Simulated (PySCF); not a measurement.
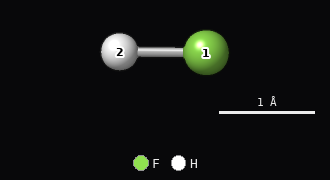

Fig. 1: The structure (ball-and-stick view, seen on its broad side; atoms are numbered from 1 in the order of the input). Bond lengths as drawn: F–H 0.92 Å.

Single-point calculation, with input and output: HF

System: HF, multiplicity 3.
Method: wB97X-V/6-31G*, UKS (PySCF 2.14.0).

The geometry is that of the parent species in another charge or spin state. The geometry comes from this level: PBE0-D4/def2-TZVP.

What the program printed
```
PySCF version 2.14.0

[INPUT] num. atoms = 2
[INPUT] num. electrons = 10
[INPUT] charge = 0
[INPUT] spin (= nelec alpha-beta = 2S) = 2
[INPUT] symmetry False subgroup None
[INPUT] Mole.unit = angstrom
[INPUT] Symbol           X                Y                Z      unit          X                Y                Z       unit  Magmom
[INPUT]  1 F     -0.390000000000   0.144600000000  -0.196400000000 AA   -0.736993188580   0.273254397612  -0.371142210865 Bohr   0.0
[INPUT]  2 H      0.390000000000  -0.144600000000   0.196400000000 AA    0.736993188580  -0.273254397612   0.371142210865 Bohr   0.0

nuclear repulsion = 5.17695231349631
number of shells = 8
number of NR pGTOs = 31
number of NR cGTOs = 16
basis = 6-31g*
ecp = {}

******** <class 'pyscf.dft.uks.UKS'> ********
method = UKS
initial guess = minao
damping factor = 0
level_shift factor = 0
DIIS = <class 'pyscf.scf.diis.CDIIS'>
diis_start_cycle = 1
diis_space = 8
diis_damp = 0
SCF conv_tol = 1e-10
SCF conv_tol_grad = None
SCF max_cycles = 50
direct_scf = True
direct_scf_tol = 1e-13
number electrons alpha = 6  beta = 4
XC library pyscf.dft.libxc version 7.0.0
    S. Lehtola, C. Steigemann, M. J.T. Oliveira, and M. A.L. Marques.,  SoftwareX 7, 1–5 (2018)
XC functionals = wb97x-v
    N. Mardirossian and M. Head-Gordon.,  Phys. Chem. Chem. Phys. 16, 9904-9924 (2014)
radial grids:
    Treutler-Ahlrichs [JCP 102, 346 (1995); DOI:10.1063/1.469408] (M4) radial grids

becke partition: Becke, JCP 88, 2547 (1988); DOI:10.1063/1.454033
pruning grids: <function nwchem_prune>
grids dens level: 5
symmetrized grids: False
atomic radii adjust function: <function treutler_atomic_radii_adjust>
** Following is NLC and NLC Grids **
NLC functional = wb97x-v
radial grids:
    Treutler-Ahlrichs [JCP 102, 346 (1995); DOI:10.1063/1.469408] (M4) radial grids

becke partition: Becke, JCP 88, 2547 (1988); DOI:10.1063/1.454033
pruning grids: <function nwchem_prune>
grids dens level: 1
symmetrized grids: False
atomic radii adjust function: <function treutler_atomic_radii_adjust>
small_rho_cutoff = 0
Set gradient conv threshold to 1e-05
tot grids = 67424
tot grids = 7776
init E= -100.248195466275
  alpha nocc = 6  HOMO = 0.0996151929156661  LUMO = 0.905440029546225

WARN: beta  nocc = 4  HOMO -0.576094998182241 >= LUMO -0.576094974101089

WARN: HOMO 0.0996151929156661 >= LUMO -0.576094974101089

cycle= 1 E= -99.9803865747215  delta_E= 0.268  |g|= 0.172  |ddm|= 2.23
  alpha nocc = 6  HOMO = -0.160192807996842  LUMO = 0.909602140796077
  beta  nocc = 4  HOMO = -0.732784747397549  LUMO = -0.328652463004342

WARN: HOMO -0.160192807996842 >= LUMO -0.328652463004342

cycle= 2 E= -99.9893926374903  delta_E= -0.00901  |g|= 0.0997  |ddm|= 0.228
  alpha nocc = 6  HOMO = -0.149572544431257  LUMO = 0.937023786494828
  beta  nocc = 4  HOMO = -0.673025200143234  LUMO = -0.268856802679098

WARN: HOMO -0.149572544431257 >= LUMO -0.268856802679098

cycle= 3 E= -99.9923903172703  delta_E= -0.003  |g|= 0.0105  |ddm|= 0.083
  alpha nocc = 6  HOMO = -0.149827713753883  LUMO = 0.940249077469504
  beta  nocc = 4  HOMO = -0.673850519993049  LUMO = -0.268684880750512

WARN: HOMO -0.149827713753883 >= LUMO -0.268684880750512

cycle= 4 E= -99.9924682540469  delta_E= -7.79e-05  |g|= 0.00157  |ddm|= 0.0134
  alpha nocc = 6  HOMO = -0.150328646260892  LUMO = 0.940008087933607
  beta  nocc = 4  HOMO = -0.673458755980207  LUMO = -0.268422907269725

WARN: HOMO -0.150328646260892 >= LUMO -0.268422907269725

cycle= 5 E= -99.9924702475047  delta_E= -1.99e-06  |g|= 0.000295  |ddm|= 0.00233
  alpha nocc = 6  HOMO = -0.150298831015815  LUMO = 0.940166448864418
  beta  nocc = 4  HOMO = -0.673360673478697  LUMO = -0.268391398139773

WARN: HOMO -0.150298831015815 >= LUMO -0.268391398139773

cycle= 6 E= -99.9924703330453  delta_E= -8.55e-08  |g|= 4.06e-05  |ddm|= 0.00055
  alpha nocc = 6  HOMO = -0.150304670011786  LUMO = 0.940176787110489
  beta  nocc = 4  HOMO = -0.673348487937036  LUMO = -0.268382037671258

WARN: HOMO -0.150304670011786 >= LUMO -0.268382037671258

cycle= 7 E= -99.9924703342991  delta_E= -1.25e-09  |g|= 6.32e-06  |ddm|= 5.82e-05
  alpha nocc = 6  HOMO = -0.150304440821685  LUMO = 0.940179912287012
  beta  nocc = 4  HOMO = -0.673348504154523  LUMO = -0.268381606117215

WARN: HOMO -0.150304440821685 >= LUMO -0.268381606117215

cycle= 8 E= -99.9924703343368  delta_E= -3.77e-11  |g|= 7.99e-07  |ddm|= 1.12e-05
  alpha nocc = 6  HOMO = -0.150304404537198  LUMO = 0.940180284095101
  beta  nocc = 4  HOMO = -0.67334826971345  LUMO = -0.26838133295423

WARN: HOMO -0.150304404537198 >= LUMO -0.26838133295423

Extra cycle  E= -99.9924703343373  delta_E= -5.83e-13  |g|= 3.3e-07  |ddm|= 1.11e-06
converged SCF energy = -99.9924703343373  <S^2> = 2.0012003  2S+1 = 3.0008001
E(WB97X-V) = -99.992470334
```

The run was set up as follows.

Input (calc.py)
```python
from pyscf import gto, dft

system = gto.Mole()
system.atom = [
    ('F', (-0.390000, 0.144600, -0.196400)),
    ('H', (0.390000, -0.144600, 0.196400)),
]
system.spin = 2
system.verbose = 4
system.basis = '6-31g*'
system.max_memory = 1860
system.charge = 0
system.build()

mf = dft.UKS(system, xc='wb97x-v')
mf.grids.level = 5
mf.conv_tol = 1e-10
mf.nlcgrids.level = 1
mf.kernel()
if not mf.converged:
    mf = mf.newton().run(mf.mo_coeff, mf.mo_occ)

energy = mf.e_tot
print('E(%s) = %.9f' % ('WB97X-V', energy))
```

Launch command:
```bash
OMP_NUM_THREADS=1 python calc.py
```

Results in brief

| quantity | value |
| --- | --- |
| outcome | converged |
| total energy | −99.992470 hartree |
| basis functions | 16 |
| ⟨S²⟩ | 2.001 |
| dipole moment | 2.28 D |
| hardware | 1 thread of Arm Neoverse V1, 24 GiB of memory available, shared host |
| wall time | 3.9 s |
| peak memory | 0.17 GiB |

Notes

Also noted for this run: the logged alpha LUMO, the gap or both are in doubt.
